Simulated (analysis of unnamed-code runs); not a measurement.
# Gap states of V_H in a monolayer of CaHBr

An H vacancy (V_H) in a single layer of CaHBr, cut from the P4/nmm crystal, in a cell of 54 atoms before the defect (PBE). Dots mark filled levels, one electron each.

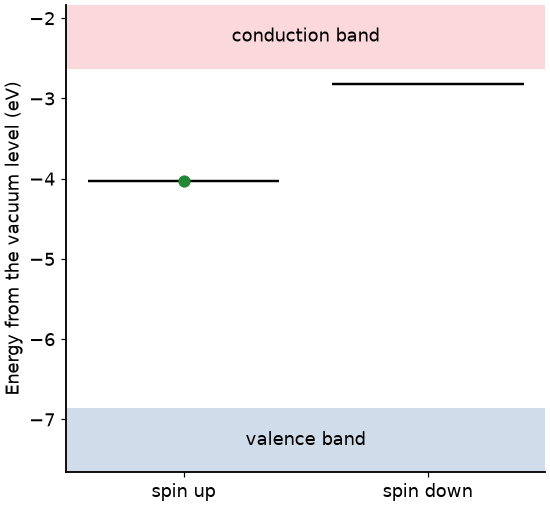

The host's gap runs from 6.86 to 2.63 eV below the vacuum, so it is 4.23 eV wide. PBE makes the gap too small as a rule. More than 0.15 eV from its edges the defect has one filled level, 2.83 eV (spin up) above the valence edge, and one empty one, 4.04 eV (spin down) above the valence edge. With a total moment of 1 μB the two spins have different levels. The neutral defect costs 1.36 eV if H is exchanged with the pure element, which is one end of the range of conditions. Only a total moment of 1 μB was run, so a state with another moment may lie lower. The layer was cut from the bulk crystal; whether it can stand alone isn't tested. These are one-particle levels of the neutral defect at the zone centre; they show where charge could go, not at which Fermi level the charge changes.

Values given without a source come from calculations.

Wall times in the study that this comes from, which may hold more runs than are used here (cutoff 420 eV), all on 4 threads of Arm Neoverse V1, shared host:

| run | level | formula | atoms | charge | k-mesh | wall time |
| --- | --- | --- | --- | --- | --- | --- |
| cell relaxation | PBE | CaHBr | 6 | 0 | 9×9×1 | 19 s |
| SCF | PBE | CaHBr | 54 | 0 | 1×1×1 | 7.9 s |
| relaxation of atoms | PBE | CaHBr | 54 | 0 | 1×1×1 | 34 s |
| SCF and bands | PBE | CaHBr | 6 | 0 | 3×3×1 | 5.4 s |
| relaxation of atoms | PBE, spin-polarised | Ca18H17Br18 | 53 | 0 | 1×1×1 | 53 s |
| relaxation of atoms | PBE | Ca18H17Br18 | 53 | +1 | 1×1×1 | 42 s |
| relaxation of atoms | PBE | Ca18H17Br18 | 53 | -1 | 1×1×1 | 40 s |
| SCF | PBE, spin-polarised | Ca18H17Br18 | 53 | 0 | 1×1×1 | 1.9 min |
| SCF and DOS | PBE | Ca18H17Br18 | 53 | +1 | 1×1×1 | 55 s |
